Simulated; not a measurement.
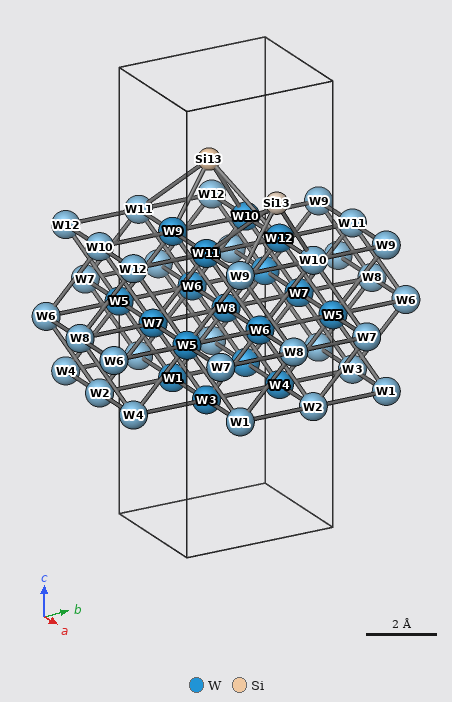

**Figure 1.** The structure as given in the input (ball-and-stick view of the cell of the calculation, with the vacuum cut short, seen slightly off an axis; neighbours outside the cell are drawn fainter; atoms are numbered from 1 in the order of the input). An atom can appear more than once, as a periodic image.

## Geometry relaxation of W$_{12}$Si (part 1 of 2)

W$_{12}$Si (slab, 13 atoms in the cell), computed with DFT PBE, scalar-relativistic, plane waves, PAW, PAW set soft_1, no spin polarisation.

The structure derives from an entry of the Crystallography Open Database. The input holds or restrains some coordinates. Forces given for the steps count only the free coordinates. Figures and captions count atoms from 1; the log counts them from 0 in places.

**Input file**
```yaml
crystal:
  lattice:
    - [5.5143287168, 0.0, 0.0]
    - [-1.8381095723, 5.1989589724, 0.0]
    - [0.0, 0.0, 19.856216094]
  atoms:
    - { symbol: W, position: [0.25, 0.25, 0.2014482508] }
    - { symbol: W, position: [0.25, 0.75, 0.2014482508] }
    - { symbol: W, position: [0.75, 0.25, 0.2014482508] }
    - { symbol: W, position: [0.75, 0.75, 0.2014482508] }
    - { symbol: W, position: [0.0, 0.0, 0.3111437106] }
    - { symbol: W, position: [0.0, 0.5, 0.3111437106] }
    - { symbol: W, position: [0.5, 0.0, 0.3111437106] }
    - { symbol: W, position: [0.5, 0.5, 0.3111437106] }
    - { symbol: W, position: [0.25, 0.25, 0.4208362789] }
    - { symbol: W, position: [0.25, 0.75, 0.4208362789] }
    - { symbol: W, position: [0.75, 0.25, 0.4208362789] }
    - { symbol: W, position: [0.75, 0.75, 0.4208362789] }
    - { symbol: Si, position: [0.25, 0.5, 0.5178636628] }
basis:
  ecutwfc: 420
kpoints:
  mp_grid: { grid: [5, 5, 1] }
hamiltonian:
  xc: pbe
  pseudopotentials: { kind: paw, paw: { folder: soft_1 } }
scf:
  occupations: { method: gaussian, width: 0.1 }
output:
  forces: true
  eigenvalues: true
relax:
  adjacent_minimum: "off"
  f_tol: 0.025
  max_steps: 16
  constraints:
    - { sites: [0, 1, 2, 3, 4, 5, 6, 7, 8, 9, 10, 11] }
    - { sites: [12], fix: xy }
efield:
  axis: 3
  dipole_correction: true
  ramp_width: 0.04
```

Launched with:
```bash
dft run input.yaml --threads 4 --pin off --max-ram 12288MiB --backend cpu --events-out ev --progress --plain --runs-dir out
```

**The program's output**
```
Engine: dft, x86_64-unknown-linux-gnu
Pseudopotentials: kind: paw
Pseudopotential: W, paw, valence charge 14, recommended cutoff 420 eV (normal), [file]
Pseudopotential: Si, paw, valence charge 4, recommended cutoff 420 eV (normal), [file]
Functional definition: PBE
  parameter kappa = 0.804
  parameter beta = 0.06672455060314922
  exchange = pbe_x(kappa = kappa, mu = beta*pi^2/3)
  correlation = pbe_c(beta = beta)
Crystal: 13 atoms, lattice volume = 569.253 Å³
Basis set: ecut = 420 eV, 11115 PW (Γ), exchange–correlation on 80×80×270 points (8 copies of the dense FFT grid, shifted against one another)
Bands: 104, of which v1, the nominal top of the filled ones, is band 86 counted from 1 (85 counted from 0)
Symmetry: 2 space group operations
Space group: P2 (ITA 3), of the structure as read, at distance tolerance 8.3e-5 Å
k-points: 13 of 25
Non-local potential: W, projectors of the file, l = 0: 3, l = 1: 2, l = 2: 2, l = 3: 1
Non-local potential: Si, projectors of the file, l = 0: 2, l = 1: 2, l = 2: 1
PAW form: soft (Blöchl's): semilocal exchange-correlation on the pseudo side does not see the compensation charge
PAW one-centre angular grid: W, 590 points (default); XC on 64 Gauss nodes
PAW one-centre angular grid: Si, 110 points (default); XC on 64 Gauss nodes
Initial density: superposition of atomic densities (neutral atoms: chi_scale 0, normalization atom)
Initial wavefunctions: pseudopotential atomic-orbital guess
Functional: x = pbe(κ = 0.804, μ = 0.2195149727645171), c = pbe(β = 0.06672455060314922)
SCF iter   1: F=—  HF=-125261.114655 eV  |F-HF|=—  |Δ(HF+E_count)|=         —  Δρ=4.19e-2  dr2=3.98e1  ethr=3.10e-3  p=0.000 e·Å  D=1.01e-7 V/Å  ΔV_dip=-0.00 eV  dr2_dipole=6.65e-1  V_vac-E_F(+/−)=7.04/7.04 eV  ⟨swp⟩=9.8  Hψ=6742  notcnv=0
efield: sawtooth ramp at fractional position 0.8397 (placed from the atoms, in the widest stretch of the axis that holds none; the zero of the levels goes with the place), width 0.0400; the density the first Hamiltonian is built on has a dipole p = 0.000 e·Å; the dipole correction subtracts the counter field D = 1.01e-7 V/Å, which shifts the + side's vacuum level by -0.00 eV against the − side's; the planar-averaged density in the ramp window peaks in size at 3.6e-7 e/Å³
preconditioner: auto → LDOS  [metal: Δε(μ)=0.022 eV  Ē_g=4.886 eV  σ=0.100 eV  W_gap=0.12  n_scr=94 (ndim 8)  ℏωp=13.6 eV  f_vac=0.530  D(μ)=12.21/eV (n_scr^D=66)  β→1.0]
SCF iter   2: F=—  HF=-125256.402751 eV  |F-HF|=—  |Δ(HF+E_count)|=    4.71e0  Δρ=2.53e-2  dr2=9.42e0  ethr=3.10e-3  p=0.123 e·Å  D=3.91e-2 V/Å  ΔV_dip=-0.78 eV  dr2_dipole=4.99e-2  V_vac-E_F(+/−)=4.42/5.19 eV  ⟨swp⟩=4.0  Hψ=3245  notcnv=0  defer=131
SCF iter   3: F=—  HF=-125255.212858 eV  |F-HF|=—  |Δ(HF+E_count)|=    1.19e0  Δρ=5.98e-3  dr2=5.96e-1  ethr=3.10e-3  p=0.021 e·Å  D=6.71e-3 V/Å  ΔV_dip=-0.13 eV  dr2_dipole=2.16e-3  V_vac-E_F(+/−)=5.22/5.35 eV  ⟨swp⟩=3.2  Hψ=2728  notcnv=0  defer=122
SCF iter   4: F=—  HF=-125255.113285 eV  |F-HF|=—  |Δ(HF+E_count)|=   9.96e-2  Δρ=1.97e-3  dr2=4.63e-2  ethr=3.47e-4  p=0.016 e·Å  D=5.14e-3 V/Å  ΔV_dip=-0.10 eV  dr2_dipole=5.62e-4  V_vac-E_F(+/−)=5.01/5.11 eV  ⟨swp⟩=2.9  Hψ=2332  notcnv=0  defer=122
SCF iter   5: F=—  HF=-125255.110854 eV  |F-HF|=—  |Δ(HF+E_count)|=   2.43e-3  Δρ=7.50e-4  dr2=5.75e-3  ethr=2.69e-5  p=0.004 e·Å  D=1.14e-3 V/Å  ΔV_dip=-0.02 eV  dr2_dipole=3.23e-6  V_vac-E_F(+/−)=4.96/4.98 eV  ⟨swp⟩=2.2  Hψ=2111  notcnv=0  defer=122
SCF iter   6: F=—  HF=-125255.111384 eV  |F-HF|=—  |Δ(HF+E_count)|=   5.30e-4  Δρ=2.57e-4  dr2=1.00e-3  ethr=3.34e-6  p=-0.003 e·Å  D=-8.97e-4 V/Å  ΔV_dip=0.02 eV  dr2_dipole=2.33e-8  V_vac-E_F(+/−)=4.94/4.92 eV  ⟨swp⟩=3.3  Hψ=2726  notcnv=0  defer=122
SCF iter   7: F=—  HF=-125255.111476 eV  |F-HF|=—  |Δ(HF+E_count)|=   9.25e-5  Δρ=8.44e-5  dr2=8.97e-5  ethr=5.82e-7  p=-0.007 e·Å  D=-2.32e-3 V/Å  ΔV_dip=0.05 eV  dr2_dipole=4.03e-6  V_vac-E_F(+/−)=4.94/4.89 eV  ⟨swp⟩=2.2  Hψ=1747  notcnv=0  defer=122
SCF iter   8: F=-125255.111498 eV  HF=-125255.111497 eV  |F-HF|=6.87e-7  |Δ(HF+E_count)|=   2.12e-5  Δρ=3.12e-5  dr2=9.65e-6  ethr=9.08e-9  p=-0.009 e·Å  D=-2.87e-3 V/Å  ΔV_dip=0.06 eV  dr2_dipole=1.94e-7  V_vac-E_F(+/−)=4.94/4.88 eV  ⟨swp⟩=18.0  Hψ=7723  notcnv=0
SCF 1 converged in 8 iterations: F = -125255.111498 eV  dr2 = 9.65e-6
  greatest PAW one-centre occupation: 0.999 electrons in one spin orbital (limit 2), on the W atom at site 6 (counted from 0), in its partial waves of l = 0
relax step   1: F+E_penalty+E_count = -125255.11149801 eV  Δ(F+E_penalty+E_count) = +0.000e0 eV  max|allowed force component| = 1.256e0 eV/Å  Δτ_max = 0.0000 Å  (8 SCF iters, dr2 threshold 1.56e-5 eV, accepted)
Initial density: handed on by an earlier stage of this run
Initial wavefunctions: those handed on with the density
iter 1 solved again at ethr=7.98e-5 eV; its pass at ethr=3.10e-3 eV (dr2=1.37e-1 eV) is discarded
SCF iter   1: F=—  HF=-125255.178237 eV  |F-HF|=—  |Δ(HF+E_count)|=         —  Δρ=2.13e-3  dr2=1.28e-1  ethr=7.98e-5  p=-0.009 e·Å  D=-2.87e-3 V/Å  ΔV_dip=0.06 eV  dr2_dipole=2.02e-2  V_vac-E_F(+/−)=4.93/4.87 eV  ⟨swp⟩=2.0  Hψ=3554  notcnv=0  defer=119
efield: sawtooth ramp at fractional position 0.8397 (handed on by an earlier solve), width 0.0400; the density the first Hamiltonian is built on has a dipole p = -0.009 e·Å; the dipole correction subtracts the counter field D = -2.87e-3 V/Å, which shifts the + side's vacuum level by +0.06 eV against the − side's; the planar-averaged density in the ramp window peaks in size at 3.9e-6 e/Å³
preconditioner: auto → LDOS  [metal: Δε(μ)=0.014 eV  Ē_g=4.485 eV  σ=0.100 eV  W_gap=0.08  n_scr=94 (ndim 8)  ℏωp=13.6 eV  f_vac=0.536  D(μ)=11.97/eV (n_scr^D=66)  β→1.0]
SCF iter   2: F=—  HF=-125255.172971 eV  |F-HF|=—  |Δ(HF+E_count)|=   5.27e-3  Δρ=1.54e-3  dr2=3.69e-2  ethr=7.46e-5  p=-0.020 e·Å  D=-6.21e-3 V/Å  ΔV_dip=0.12 eV  dr2_dipole=3.65e-4  V_vac-E_F(+/−)=5.00/4.88 eV  ⟨swp⟩=2.4  Hψ=1815  notcnv=0  defer=119
SCF iter   3: F=—  HF=-125255.166055 eV  |F-HF|=—  |Δ(HF+E_count)|=   6.92e-3  Δρ=3.10e-4  dr2=2.22e-3  ethr=2.15e-5  p=-0.014 e·Å  D=-4.39e-3 V/Å  ΔV_dip=0.09 eV  dr2_dipole=2.27e-4  V_vac-E_F(+/−)=4.96/4.88 eV  ⟨swp⟩=3.0  Hψ=2277  notcnv=0  defer=119
SCF iter   4: F=—  HF=-125255.165757 eV  |F-HF|=—  |Δ(HF+E_count)|=   2.98e-4  Δρ=7.65e-5  dr2=1.37e-4  ethr=1.29e-6  p=-0.015 e·Å  D=-4.66e-3 V/Å  ΔV_dip=0.09 eV  dr2_dipole=1.53e-5  V_vac-E_F(+/−)=4.97/4.88 eV  ⟨swp⟩=2.4  Hψ=1997  notcnv=0  defer=119
SCF iter   5: F=-125255.165760 eV  HF=-125255.165759 eV  |F-HF|=7.13e-7  |Δ(HF+E_count)|=   2.29e-6  Δρ=2.29e-5  dr2=4.96e-6  ethr=5.73e-8  p=-0.015 e·Å  D=-4.79e-3 V/Å  ΔV_dip=0.10 eV  dr2_dipole=8.90e-8  V_vac-E_F(+/−)=4.97/4.88 eV  ⟨swp⟩=12.2  Hψ=6641  notcnv=0
SCF 2 converged in 5 iterations: F = -125255.165760 eV  dr2 = 4.96e-6
relax step   2: F+E_penalty+E_count = -125255.16575996 eV  Δ(F+E_penalty+E_count) = -5.426e-2 eV  max|allowed force component| = 4.043e-2 eV/Å  Δτ_max = 0.0872 Å  (5 SCF iters, dr2 threshold 9.86e-5 eV, accepted)
iter 1 solved again at ethr=2.90e-9 eV; its pass at ethr=3.10e-3 eV (dr2=4.98e-6 eV) is discarded
SCF iter   1: F=—  HF=-125255.165744 eV  |F-HF|=—  |Δ(HF+E_count)|=         —  Δρ=2.29e-5  dr2=4.97e-6  ethr=2.90e-9  p=-0.015 e·Å  D=-4.79e-3 V/Å  ΔV_dip=0.10 eV  dr2_dipole=9.11e-8  V_vac-E_F(+/−)=4.97/4.88 eV  ⟨swp⟩=1.0  Hψ=3224  notcnv=0
efield: sawtooth ramp at fractional position 0.8397 (handed on by an earlier solve), width 0.0400; the density the first Hamiltonian is built on has a dipole p = -0.015 e·Å; the dipole correction subtracts the counter field D = -4.79e-3 V/Å, which shifts the + side's vacuum level by +0.10 eV against the − side's; the planar-averaged density in the ramp window peaks in size at 3.8e-6 e/Å³
preconditioner: auto → LDOS  [metal: Δε(μ)=0.026 eV  Ē_g=4.488 eV  σ=0.100 eV  W_gap=0.14  n_scr=94 (ndim 8)  ℏωp=13.6 eV  f_vac=0.536  D(μ)=11.94/eV (n_scr^D=66)  β→1.0]
SCF iter   2: F=—  HF=-125255.165763 eV  |F-HF|=—  |Δ(HF+E_count)|=   1.90e-5  Δρ=7.21e-6  dr2=7.04e-7  ethr=2.89e-9  p=-0.015 e·Å  D=-4.86e-3 V/Å  ΔV_dip=0.10 eV  dr2_dipole=4.31e-8  V_vac-E_F(+/−)=4.97/4.88 eV  ⟨swp⟩=2.0  Hψ=1726  notcnv=0
SCF iter   3: F=—  HF=-125255.165763 eV  |F-HF|=—  |Δ(HF+E_count)|=   2.43e-7  Δρ=5.97e-6  dr2=6.36e-7  ethr=5.81e-11  p=-0.015 e·Å  D=-4.88e-3 V/Å  ΔV_dip=0.10 eV  dr2_dipole=1.18e-13  V_vac-E_F(+/−)=4.97/4.88 eV  ⟨swp⟩=7.0  Hψ=6174  notcnv=0
SCF iter   4: F=-125255.165763 eV  HF=-125255.165763 eV  |F-HF|=8.29e-10  |Δ(HF+E_count)|=   6.41e-8  Δρ=7.93e-7  dr2=6.70e-9  ethr=5.81e-11  p=-0.015 e·Å  D=-4.89e-3 V/Å  ΔV_dip=0.10 eV  dr2_dipole=2.06e-11  V_vac-E_F(+/−)=4.97/4.88 eV  ⟨swp⟩=3.2  Hψ=5661  notcnv=0
SCF 3 converged in 4 iterations: F = -125255.165763 eV  dr2 = 6.70e-9
relax step   3: F+E_penalty+E_count = -125255.16576325 eV  Δ(F+E_penalty+E_count) = -3.291e-6 eV  max|allowed force component| = 4.004e-2 eV/Å  Δτ_max = 0.0000 Å  (4 SCF iters, accepted)
SCF iter   1: F=—  HF=-125255.165590 eV  |F-HF|=—  |Δ(HF+E_count)|=         —  Δρ=7.69e-5  dr2=1.76e-4  ethr=1.07e-6  p=-0.015 e·Å  D=-4.89e-3 V/Å  ΔV_dip=0.10 eV  dr2_dipole=3.32e-5  V_vac-E_F(+/−)=4.97/4.87 eV  ⟨swp⟩=2.0  Hψ=2009  notcnv=0
efield: sawtooth ramp at fractional position 0.8397 (handed on by an earlier solve), width 0.0400; the density the first Hamiltonian is built on has a dipole p = -0.015 e·Å; the dipole correction subtracts the counter field D = -4.89e-3 V/Å, which shifts the + side's vacuum level by +0.10 eV against the − side's; the planar-averaged density in the ramp window peaks in size at 3.9e-6 e/Å³
preconditioner: auto → LDOS  [metal: Δε(μ)=0.025 eV  Ē_g=4.487 eV  σ=0.100 eV  W_gap=0.14  n_scr=94 (ndim 8)  ℏωp=13.6 eV  f_vac=0.536  D(μ)=11.96/eV (n_scr^D=66)  β→1.0]
SCF iter   2: F=—  HF=-125255.165589 eV  |F-HF|=—  |Δ(HF+E_count)|=   6.11e-7  Δρ=5.72e-5  dr2=5.46e-5  ethr=1.02e-7  p=-0.016 e·Å  D=-4.98e-3 V/Å  ΔV_dip=0.10 eV  dr2_dipole=1.29e-6  V_vac-E_F(+/−)=4.97/4.88 eV  ⟨swp⟩=3.0  Hψ=2140  notcnv=0
SCF iter   3: F=—  HF=-125255.165829 eV  |F-HF|=—  |Δ(HF+E_count)|=   2.40e-4  Δρ=1.31e-5  dr2=3.95e-6  ethr=3.17e-8  p=-0.015 e·Å  D=-4.92e-3 V/Å  ΔV_dip=0.10 eV  dr2_dipole=3.51e-7  V_vac-E_F(+/−)=4.97/4.87 eV  ⟨swp⟩=3.0  Hψ=2227  notcnv=0
SCF iter   4: F=—  HF=-125255.165829 eV  |F-HF|=—  |Δ(HF+E_count)|=   3.69e-7  Δρ=3.33e-6  dr2=2.31e-7  ethr=2.30e-9  p=-0.016 e·Å  D=-4.93e-3 V/Å  ΔV_dip=0.10 eV  dr2_dipole=2.47e-8  V_vac-E_F(+/−)=4.97/4.87 eV  ⟨swp⟩=2.2  Hψ=1876  notcnv=0
SCF iter   5: F=-125255.165829 eV  HF=-125255.165829 eV  |F-HF|=4.80e-9  |Δ(HF+E_count)|=   4.33e-8  Δρ=8.37e-7  dr2=8.27e-9  ethr=5.81e-11  p=-0.016 e·Å  D=-4.94e-3 V/Å  ΔV_dip=0.10 eV  dr2_dipole=1.20e-10  V_vac-E_F(+/−)=4.97/4.87 eV  ⟨swp⟩=9.2  Hψ=5514  notcnv=0
SCF 4 converged in 5 iterations: F = -125255.165829 eV  dr2 = 8.27e-9
relax step   4: F+E_penalty+E_count = -125255.16582907 eV  Δ(F+E_penalty+E_count) = -6.582e-5 eV  max|allowed force component| = 1.419e-4 eV/Å  Δτ_max = 0.0033 Å  (5 SCF iters, accepted)
```

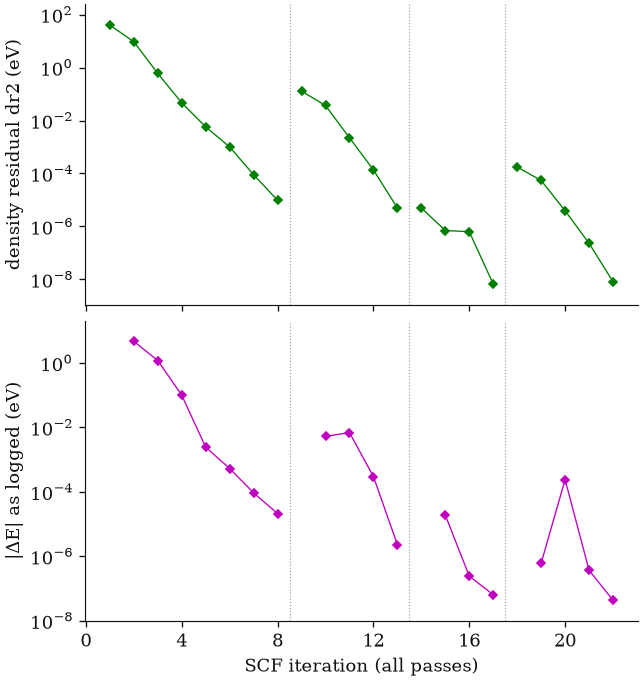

**Figure 2.** Convergence of the self-consistent field: density residual dr2 and size of the energy change against the SCF iteration. The dotted lines part the SCF passes of the relaxation: geometry steps, rejected trials and re-solves on a re-selected basis. The passes take 8, 5, 4 and 5 iterations.

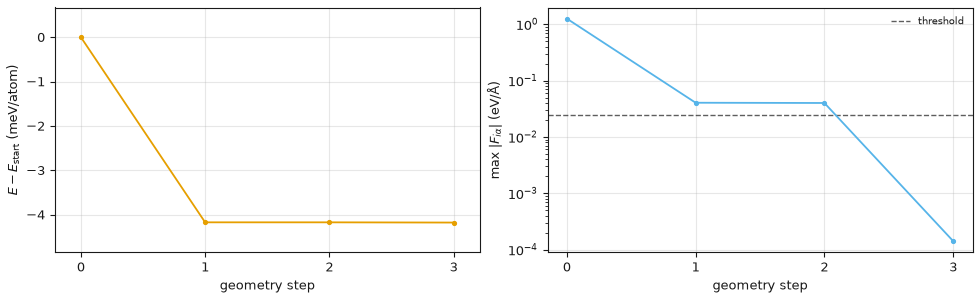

**Figure 3.** Progress of the restrained relaxation, step by step (the first geometry is step 0 here and step 1 in the log).

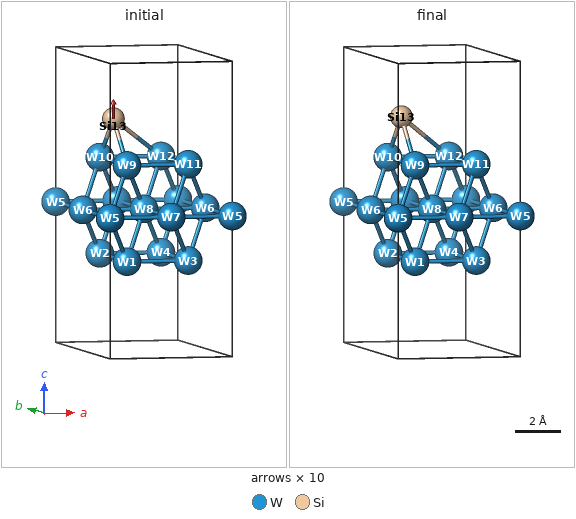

**Figure 4.** Before (left) and after (right) the restrained relaxation, at one scale (ball-and-stick view of the cell of the calculation, with the vacuum cut short, seen slightly off an axis). The red arrows give the displacements, magnified 10 times. The atom that moves furthest is Si13 (0.091 Å). W stays in place. The cell stays as it was. Among the contacts that change: W10–Si13 2.369 → 2.443 Å, W11–Si13 3.268 → 3.322 Å. Among the angles that change: W11–Si13–W12 107.8° → 105.2°, W9–Si13–W10 71.2° → 68.7°. The energy falls by 4.2 meV per atom in 3 geometry steps. Largest force component: 1.3 eV/Å at the start, 0.00014 eV/Å at the end. (Atoms are counted from 1 in the order of the input.)

Time and hardware: a run of the PBE relaxation behind this (13 atoms in its input) needed 34 s on 4 threads of Intel Xeon 6975P-C (Granite Rapids), with a peak memory of 1.7 GiB. The host was shared with other jobs. The program was a development build.
